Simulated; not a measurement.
# Charge state 0 of V_Mg in MgH2 (P4_2/mnm), part 2 of 2

One charge state (0) of a vacancy in MgH2 (P4_2/mnm), run in a cell of 72 host atoms with 1 Mg taken out.

Plane-wave PAW DFT, PBEsol; relaxation and single points of a defect supercell.

So far: Set-up; Relaxation, PBEsol.

### 2. Relaxation, PBEsol (continued)

Level of this step: plane-wave PAW DFT, PBEsol; relaxation of all atoms of a defect supercell.

Step by step:

| step | energy less that of the first step (eV) | largest force component (eV/Å) |
| --- | --- | --- |
| 1 | 0.0000 | 0.5226 |
| 2 | -0.5704 | 0.2430 |
| 3 | -0.6203 | 0.2417 |
| 4 | -0.7068 | 0.1233 |
| 5 | -0.7975 | 0.3944 |
| 6 | -1.0019 | 0.8905 |
| 7 | -1.4396 | 1.6938 |
| 8 | -2.1764 | 2.3825 |
| 9 | -3.0682 | 2.1202 |
| 10 | -3.5664 | 1.8880 |
| 11 | -3.9848 | 0.5175 |
| 12 | -4.1580 | 0.1357 |
| 13 | -4.2040 | 0.5599 |
| 14 | -4.2348 | 0.3914 |
| 15 | -4.2586 | 0.5775 |
| 16 | -4.2725 | 0.5535 |
| 17 | -4.2975 | 0.0858 |
| 18 | -4.1654 | 0.6964 |
| 19 | -4.3035 | 0.0227 |
| 20 | -4.3044 | 0.0261 |
| 21 | -4.3051 | 0.0046 |

Relaxation step 18 was tried and not accepted.

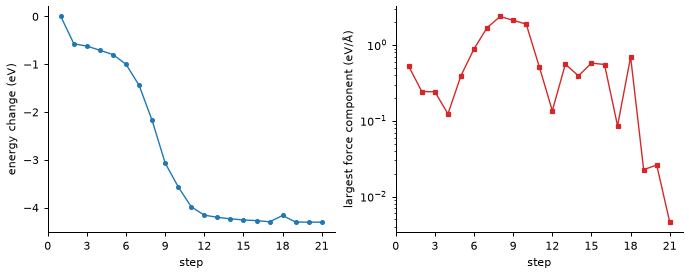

Energy and largest force along the relaxation.

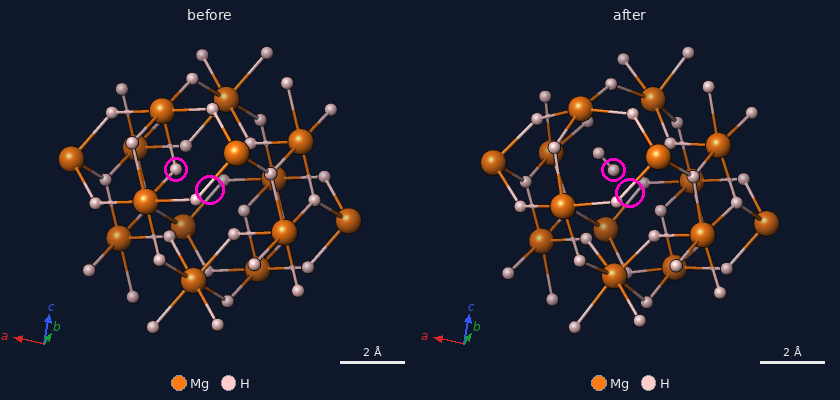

Before and after: the atoms that start within 5 Å of the centre. H70, which moves most, is ringed if it is among them. A ring with no atom in it marks the empty centre.

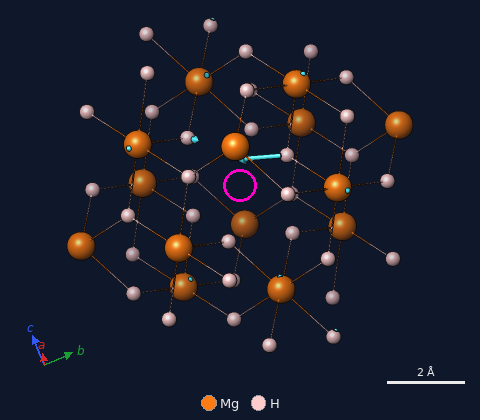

Displacements in the relaxation from the typed sites near the centre, scaled, the mean shift taken out; the longest in the cell stands for 2.60 Å. A ring marks the centre wherever it is empty.

The atoms that moved most (Å, from the sites as typed, ahead of the random displacement, the mean shift of all atoms taken out):

| atom | dx | dy | dz | length |
| --- | --- | --- | --- | --- |
| H70 | -0.839 | -2.293 | 0.891 | 2.599 |
| H54 | 0.268 | 0.296 | -0.280 | 0.488 |
| Mg56 | -0.155 | 0.213 | 0.106 | 0.284 |
| Mg61 | 0.136 | 0.151 | -0.157 | 0.257 |
| Mg67 | 0.140 | 0.181 | 0.111 | 0.255 |
| Mg49 | 0.146 | -0.184 | -0.048 | 0.240 |
| Mg62 | 0.037 | 0.053 | 0.178 | 0.189 |
| Mg7 | 0.124 | 0.130 | 0.040 | 0.184 |

The largest force component ends at 0.0046 eV/Å, within the tolerance of 0.02 eV/Å. The energy fell by 4.31 eV, counted from the randomly displaced start.

Neighbours of the ideal centre at the end:

| atom | distance (Å) |
| --- | --- |
| H70 | 1.391 |
| H54 | 1.774 |
| H15 | 1.854 |
| H28 | 2.012 |
| H48 | 2.035 |
| H34 | 2.043 |
| Mg62 | 2.830 |
| Mg56 | 3.125 |

Among the atoms that came to bonding distance: H54–H70 0.79 Å (from 2.74).

### 3. Levels and charges at this geometry

Defect states can disperse in a cell of this size, so the energy is taken again at a 2×2×2 shifted mesh, on the relaxed structure. This run also reports how far each state near the gap is spread.

The sampling is now a 2×2×2 shifted mesh.

Input file q0.point/input.yaml:

```yaml
crystal:
  checkpoint: "../q0.relax_smeared.run"
  host: checkpoint
basis:
  ecutwfc: 420
  xc_grid: 2
hamiltonian:
  xc: pbesol
kpoints:
  mp_grid: { grid: [2, 2, 2], shift: [0.5, 0.5, 0.5] }
scf:
  occupations: { method: fermi_dirac, width: 0.01 }
  max_iter: 80
output:
  forces: true
  eigenvalues: true
  charged_corrections:
    epsilon: [4.16, 4.16, 4.21]
    static_epsilon: [11.89, 11.89, 8.5]
    defect_position: [0.5, 0.5, 0.666667]
  eigenstates: { localisation: true }
  populations: true
  band_densities: [{ bands: [v1, v1] }, { bands: [c1, c1] }]
  write_density: true
  write_potential: true
  volumetric_format: npy
checkpoint:
  read: "../q0.relax_smeared.run"
  write: "../q0.point.run"
  compress: false
  write_wavefunctions: false
  write_every: 100000
```

The run is started by

```console
$ dft run input.yaml --threads 4 --pin off --max-ram 7536MiB --backend cpu --events-out ev --progress --plain --runs-dir out
```

Numbers of over 12 decimals in the logs are rounded to 6 here.

Output:

```text
[...]
crystal.checkpoint: the structure is that of <dir>, a `relax` run, at its step 21: its result, under pbesol at a charge of 0 e; 71 atoms read, 0 with a starting moment; crystal.structure_sha256 for this input is
[...]
Crystal: 71 atoms, lattice volume = 723.489 Å³
Basis set: ecut = 420 eV, 14111 PW (Γ), exchange–correlation on 120×120×128 points (8 copies of the dense FFT grid, shifted against one another)
Bands: 210, of which v1, the nominal top of the filled ones, is band 139 counted from 1 (138 counted from 0)
Symmetry: 1 space group operations
[...]
k-points: 4 of 8 (time reversal used)
[...]
iter 1 solved again at ethr=8.84e-8 eV; its pass at ethr=3.10e-3 eV (dr2=2.46e-4 eV) is discarded
[...]
SCF iter   4: F=-44738.549016 eV  HF=-44738.549016 eV  |F-HF|=2.59e-9  |Δ(HF+E_count)|=   3.31e-7  Δρ=2.02e-6  dr2=2.25e-8  ethr=3.60e-11  ⟨swp⟩=14.8  Hψ=5765  notcnv=0
SCF 1 converged in 4 iterations: F = -44738.549016 eV  dr2 = 2.25e-8
[...]
SCF converged after 4 iterations
Free energy (F): -44738.549016 eV
[...]
Internal energy: -44738.549016 eV  (E = F + TS)
E sigma→0 (E₀):  -44738.549016 eV
Fermi energy:    3.623215 eV
[...]
--- Forces (eV/Å), atoms counted from 1 ---
  atom   1  Mg     0.00196166     0.00027411    -0.00196809
  atom   2  Mg    -0.00055699    -0.00412144     0.00336238
  [... 4 atoms left out ...]
  atom   7  Mg     0.00541707     0.00298892     0.00653770
  [... 5 atoms left out ...]
  atom  13  Mg     0.00391983     0.00147863    -0.00646602
  [... 1 atom left out ...]
  atom  15  H      0.00009084    -0.00391814    -0.00437168
  [... 12 atoms left out ...]
  atom  28  H      0.00288839    -0.00006440     0.00532820
  [... 5 atoms left out ...]
  atom  34  H     -0.00023878    -0.00394515    -0.00067079
  [... 13 atoms left out ...]
  atom  48  H     -0.00291329     0.00315673     0.00557524
  [... 5 atoms left out ...]
  atom  54  H     -0.00593727    -0.00273039    -0.00489111
  [... 1 atom left out ...]
  atom  56  Mg    -0.00417335    -0.00171263    -0.00061281
  [... 5 atoms left out ...]
  atom  62  Mg    -0.00002093     0.00268226    -0.00436266
  [... 7 atoms left out ...]
  atom  70  H      0.00130777     0.00579265     0.00573659
  [... 1 atom left out ...]
  max |Σ_I F_I| component: 7.07e-5 eV/Å
--- Band table (eV) ---
[...]
[... further k-points left out ...]
--- Löwdin populations: 71 sites ---
  site symbol       q [e]
     0     Mg      8.5629
     1     Mg      8.5585
  [... 4 atoms left out ...]
     6     Mg      8.5678
  [... 5 atoms left out ...]
    12     Mg      8.5740
  [... 1 atom left out ...]
    14      H      1.6102
  [... 12 atoms left out ...]
    27      H      1.6455
  [... 5 atoms left out ...]
    33      H      1.6373
  [... 13 atoms left out ...]
    47      H      1.6473
  [... 5 atoms left out ...]
    53      H      1.0706
  [... 1 atom left out ...]
    55     Mg      8.5829
  [... 5 atoms left out ...]
    61     Mg      8.5801
  [... 7 atoms left out ...]
    69      H      0.9402
  [... 1 atom left out ...]
  spilling = 0.007466 (of n_electrons = 278.000000)
--- Band densities, each state counted as filled ---
  window                                       electrons  max residual (eV)  cut levels
  bands: [v1, v1]                               2.000000             1.2e-9           0
  bands: [c1, c1]                               2.000000             2.2e-4           0
```

Elapsed: 41 s, on 4 threads of Arm Neoverse V1, shared host; peak memory 2.7 GiB.

Under PBEsol at a 2×2×2 shifted mesh the largest force component on this structure is 0.01 eV/Å.

From eigenstates.tsv, first k-point; energies on the run's zero. The participation number counts the atoms that a state is spread over, of 71; bands count from 0.

| spin | band | energy (eV) | occupation | participation | largest share on | share |
| --- | --- | --- | --- | --- | --- | --- |
| both | 133 | 1.382 | 2.00 | 30.0 | H11 | 0.06 |
| both | 134 | 1.433 | 2.00 | 20.4 | H42 | 0.15 |
| both | 135 | 1.569 | 2.00 | 19.7 | H15 | 0.15 |
| both | 136 | 1.677 | 2.00 | 20.4 | H34 | 0.16 |
| both | 137 | 1.852 | 2.00 | 14.1 | H48 | 0.21 |
| both | 138 | 1.913 | 2.00 | 10.7 | H28 | 0.27 |
| both | 139 | 5.366 | 0.00 | 23.8 | Mg67 | 0.10 |
| both | 140 | 5.479 | 0.00 | 64.6 | Mg61 | 0.03 |
| both | 141 | 6.130 | 0.00 | 48.3 | H42 | 0.04 |
| both | 142 | 6.194 | 0.00 | 47.9 | Mg32 | 0.04 |
| both | 143 | 6.287 | 0.00 | 52.7 | H46 | 0.04 |

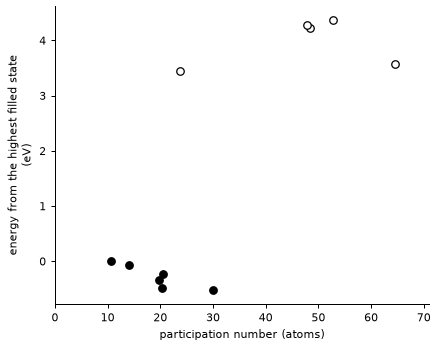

States next to the filling edge at the first k-point: energy against spread. Filled marks are occupied, open marks empty.

Under PBEsol at the first k-point of a 2×2×2 shifted mesh, the highest filled state is spread over 11 of 71 atoms, and the lowest empty one, 3.45 eV above it, is spread over 24 of 71 atoms.

Valence electrons by atom (Löwdin), nearest atoms first, with the excess over far atoms of the same element, which can also hold differences between inequivalent host sites (the log counts sites from 0):

| atom | distance from the centre (Å) | electrons | excess |
| --- | --- | --- | --- |
| H70 | 1.39 | 0.940 | -0.734 |
| H54 | 1.77 | 1.071 | -0.604 |
| H15 | 1.85 | 1.610 | -0.064 |
| H28 | 2.01 | 1.645 | -0.029 |
| H48 | 2.03 | 1.647 | -0.027 |
| H34 | 2.04 | 1.637 | -0.037 |
| Mg62 | 2.83 | 8.580 | 0.014 |
| Mg56 | 3.13 | 8.583 | 0.016 |

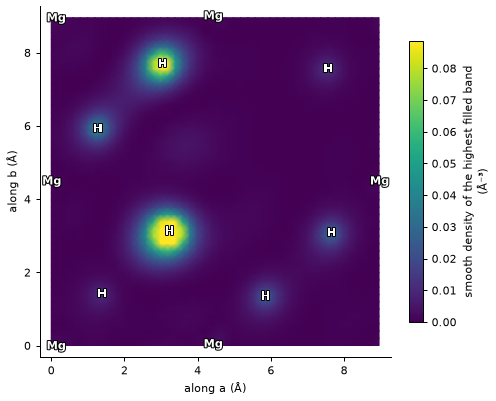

Smooth density of the highest filled band in the ab plane at fractional z = 0.667, through the centre, with atoms of Mg and H within 0.45 Å of it.

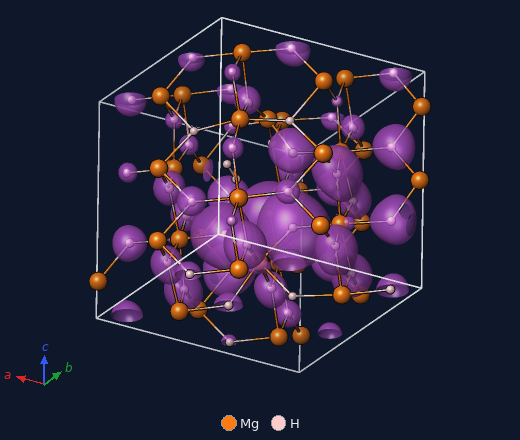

Surface of smooth density of the highest filled band = 0.0047 Å⁻³, which holds about 70 % of the integral of its size.

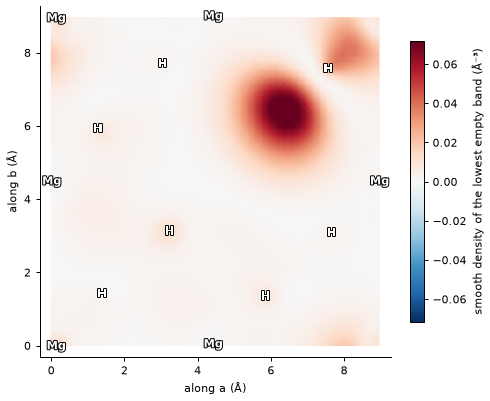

Smooth density of the lowest empty band in the ab plane at fractional z = 0.667, through the centre, with atoms of Mg and H within 0.45 Å of it.

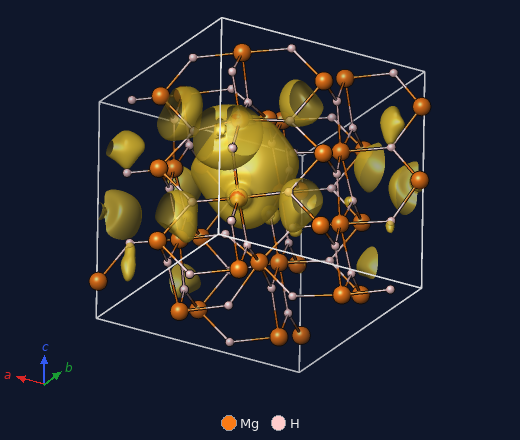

Surfaces of smooth density of the lowest empty band = ±0.0063 Å⁻³, which hold about 50 % of the integral of its size. The two colours are the two signs.

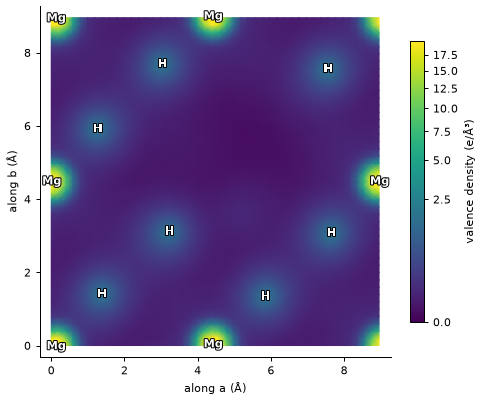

Valence density in the ab plane at fractional z = 0.667, through the centre, with atoms of Mg and H within 0.45 Å of it. It is the smooth field of the valence electrons, not physical close to the nuclei. The colour scale is stretched toward low values.

### 4. A twin run

The first relaxation is repeated from another random start, with a change in its input.

Input file q0.try0/input.yaml:

```yaml
crystal:
  lattice:
    - [8.95437031, 0.0, 0.0]
    - [0.0, 8.95437031, 0.0]
    - [0.0, 0.0, 9.0232221]
  atoms:
    - { symbol: Mg, position: [0.25, 0.25, 0.16666667] }
    - { symbol: Mg, position: [0.0, 0.0, 0.0] }
[... 12 atom lines left out ...]
    - { symbol: H, position: [0.34777188, 0.34777188, 0.66666667] }
[... 12 atom lines left out ...]
    - { symbol: H, position: [0.40222812, 0.59777188, 0.5] }
[... 4 atom lines left out ...]
    - { symbol: H, position: [0.34777188, 0.84777188, 0.66666667] }
    - { symbol: H, position: [0.40222812, 0.59777188, 0.83333333] }
    - { symbol: H, position: [0.15222812, 0.65222812, 0.66666667] }
[... 12 atom lines left out ...]
    - { symbol: H, position: [0.59777188, 0.40222812, 0.5] }
[... 2 atom lines left out ...]
    - { symbol: H, position: [0.84777188, 0.34777188, 0.66666667] }
[... 1 atom line left out ...]
    - { symbol: H, position: [0.65222812, 0.15222812, 0.66666667] }
    - { symbol: H, position: [0.59777188, 0.40222812, 0.83333333] }
[... 1 atom line left out ...]
    - { symbol: Mg, position: [0.5, 0.5, 0.0] }
[... 5 atom lines left out ...]
    - { symbol: Mg, position: [0.5, 0.5, 0.33333333] }
[... 7 atom lines left out ...]
    - { symbol: H, position: [0.65222812, 0.65222812, 0.66666667] }
    - { symbol: H, position: [0.59777188, 0.90222812, 0.83333333] }
  host:
    repeats: [2, 2, 3]
    atoms:
      - { symbol: Mg, position: [0.5, 0.5, 0.5] }
      - { symbol: Mg, position: [0.0, 0.0, 0.0] }
      - { symbol: H, position: [0.69554375, 0.69554375, 0.0] }
      - { symbol: H, position: [0.80445625, 0.19554375, 0.5] }
      - { symbol: H, position: [0.30445625, 0.30445625, 0.0] }
      - { symbol: H, position: [0.19554375, 0.80445625, 0.5] }
basis:
  ecutwfc: 420
  xc_grid: 2
hamiltonian:
  xc: pbesol
kpoints:
  mp_grid: { grid: [1, 1, 1], shift: [0.25, 0.25, 0.25] }
scf:
  occupations: { method: gaussian, width: 0.2 }
  max_iter: 80
output:
  forces: true
  charged_corrections:
    epsilon: [4.16, 4.16, 4.21]
    static_epsilon: [11.89, 11.89, 8.5]
    defect_position: [0.5, 0.5, 0.666667]
relax:
  f_tol: 0.02
  max_steps: 40
  random_displacement: { amplitude: 0.05, seed: 532 }
```

Output:

```text
[...]
Crystal: 71 atoms, lattice volume = 723.489 Å³
Basis set: ecut = 420 eV, 14111 PW (Γ), exchange–correlation on 120×120×128 points (8 copies of the dense FFT grid, shifted against one another)
Bands: 210, of which v1, the nominal top of the filled ones, is band 139 counted from 1 (138 counted from 0)
Symmetry: 1 space group operations
k-points: 1
[...]
SCF iter   1: F=—  HF=-44734.907685 eV  |F-HF|=—  |Δ(HF+E_count)|=         —  Δρ=1.13e-2  dr2=1.96e0  ethr=1.77e-3  ⟨swp⟩=6.0  Hψ=866  notcnv=0  defer=33
[...]
SCF iter   8: F=-44734.367672 eV  HF=-44734.367679 eV  |F-HF|=7.11e-6  |Δ(HF+E_count)|=   6.74e-6  Δρ=1.38e-5  dr2=8.86e-6  ethr=3.60e-9  ⟨swp⟩=4.0  Hψ=498  notcnv=0
SCF 1 converged in 8 iterations: F = -44734.367672 eV  dr2 = 8.86e-6
[...]
relax step   1: F+E_penalty+E_count = -44734.36767224 eV  Δ(F+E_penalty+E_count) = +0.000e0 eV  max|allowed force component| = 8.949e-1 eV/Å  Δτ_max = 0.0000 Å  (8 SCF iters, dr2 threshold 1.00e-5 eV, accepted)
[...]
relax step   2: F+E_penalty+E_count = -44734.83345645 eV  Δ(F+E_penalty+E_count) = -4.658e-1 eV  max|allowed force component| = 3.015e-1 eV/Å  Δτ_max = 0.1489 Å  (6 SCF iters, dr2 threshold 5.01e-5 eV, accepted)
[...]
relax step   5: F+E_penalty+E_count = -44735.01706244 eV  Δ(F+E_penalty+E_count) = -1.097e-3 eV  max|allowed force component| = 8.042e-3 eV/Å  Δτ_max = 0.0117 Å  (6 SCF iters, accepted)
NSCF: frozen V_eff on 1 k-points
[...]
SCF converged after 6 iterations
Free energy (F): -44735.017062 eV
[...]
atom  28  H     -0.00286398     0.00229384     0.00032947
  [... 5 atoms left out ...]
  atom  34  H     -0.00325307     0.00011420     0.00039663
  atom  35  H     -0.00034788    -0.00069538     0.00036692
  [... 12 atoms left out ...]
  atom  48  H      0.00110425    -0.00496487    -0.00466819
  [... 4 atoms left out ...]
  atom  53  H      0.00002115     0.00054155     0.00194579
  atom  54  H      0.00284144     0.00110619    -0.00426810
  [... 1 atom left out ...]
  atom  56  Mg    -0.00371983    -0.00070464     0.00804220
  [... 5 atoms left out ...]
  atom  62  Mg     0.00079939    -0.00063913     0.00520945
  [... 7 atoms left out ...]
  atom  70  H      0.00337057     0.00470065    -0.00097713
  [... 1 atom left out ...]
  max |Σ_I F_I| component: 2.01e-5 eV/Å
--- Band table (eV) ---
[...]
--- Relaxed structure (5 steps of the walk, 5 accepted, 0 SCFs on fresh bases) ---
  F+E_penalty+E_count = -44735.01706244 eV   max|allowed force component| = 8.042e-3 eV/Å
  atoms:
    - { symbol: Mg, position: [0.249109, 0.248573, 0.167163] }
    - { symbol: Mg, position: [0.000182, -0.000357, 0.000558] }
    [... 12 atoms left out ...]
    - { symbol: H, position: [0.361618, 0.360805, 0.667145] }
    [... 12 atoms left out ...]
    - { symbol: H, position: [0.399813, 0.602639, 0.497967] }
    [... 5 atoms left out ...]
    - { symbol: H, position: [0.402087, 0.604419, 0.835731] }
    - { symbol: H, position: [0.145402, 0.657195, 0.667078] }
    [... 12 atoms left out ...]
    - { symbol: H, position: [0.602863, 0.399391, 0.499120] }
    [... 4 atoms left out ...]
    - { symbol: H, position: [0.658299, 0.144125, 0.666903] }
    - { symbol: H, position: [0.601757, 0.397211, 0.837176] }
    [... 1 atom left out ...]
    - { symbol: Mg, position: [0.500915, 0.500047, -0.006775] }
    [... 5 atoms left out ...]
    - { symbol: Mg, position: [0.500284, 0.499609, 0.341120] }
    [... 7 atoms left out ...]
    - { symbol: H, position: [0.637525, 0.637808, 0.667756] }
    [... 1 atom left out ...]
[key lines of the parts left out:]
Fermi energy:    1.868453 eV
```

Run time: 27 s. Hardware: 4 threads; peak memory 1 GiB; 100 s of CPU time.

The run converged with other settings, drawn as a test and not checked for convergence; the results below rest on the first set.

What was changed: wide smearing.

Its energy stands 3.535 eV above that of the sound run, in free energy, which holds the smearing's entropy term.

From the caveats of place-levels on the PBEsol run of this state at a 2×2×2 shifted mesh, each cut to its opening words:

- charge 0: its alignment with the host at atomic sites is doubtful: the mean over the far sites moves by +0.0598 eV from their farther parts to their nearer, more than [...]
- charge 0: the far atoms show a dipole or second moment of the defect's charge, for which the correction takes or leaves out 0.149 eV: further moments aren't read, and [...]
- charge 0: its displacements don't fall off away from the defect: farther atoms stand 0.086 Å off the host's places

### 5. Summary of results

```yaml
charge: 0
total_moment: none, the run has no spin polarisation
energy_gained_in_the_first_finished_relaxation_of_this_state_as_set_up: 4.31 eV, from the randomly displaced start
largest_displacement_from_the_ideal_sites: 2.60 Å
atoms_nearest_to_the_centre: H 1.39, H 1.77, H 1.85, H 2.01, H 2.03, H 2.04 Å
highest_filled_state_at_the_first_k_point: spread over 11 of 71 atoms
lowest_empty_state_at_the_first_k_point: 3.45 eV above it, spread over 24 of 71 atoms
```

**Reading.** At charge 0 the cell relaxes by 4.31 eV from its start (a figure that depends in part on that start) in its first finished relaxation; after the last one (PBEsol) atoms stand up to 2.60 Å from the ideal sites; at the first k-point the highest filled state is spread over 11 of 71 atoms and the lowest empty one lies 3.45 eV above it. place-levels (PBEsol) holds charge 0 at 0 μB (lowest) and 2 μB (2.01 eV over the lowest), and puts (+1/0) at 0.73 eV and (0/−1) at 4.00 eV (no change of the lowest state) above the valence top, with a gap of 3.47 eV. The energy fell by 4.305 eV from the randomly displaced start; against the sites as typed, H70 ends farthest off, by 2.60 Å, once the mean shift is taken out. Fixed occupations did not converge here, and a width of 0.01 eV did. What this leaves open: the images are only 9.0 Å apart; PBEsol makes the gap too small and tends to spread out bound carriers.

[Logs are printed without paths, hosts, clocks, repeated set-up lines and the standing remarks that a program may print on its own settings, such as how far it seeks lower states.]

[Hosts, paths, dates, database ids (printed as entryN), source tags and the programs' standing remarks are cut or masked in the printed files.]

[A defect's name tells the site on which it was built; relaxed atoms can leave that site.]

[For some hosts the program warned that the k-mesh of the response run may be too coarse for force constants and the static dielectric constant; such warnings are not shown here.]
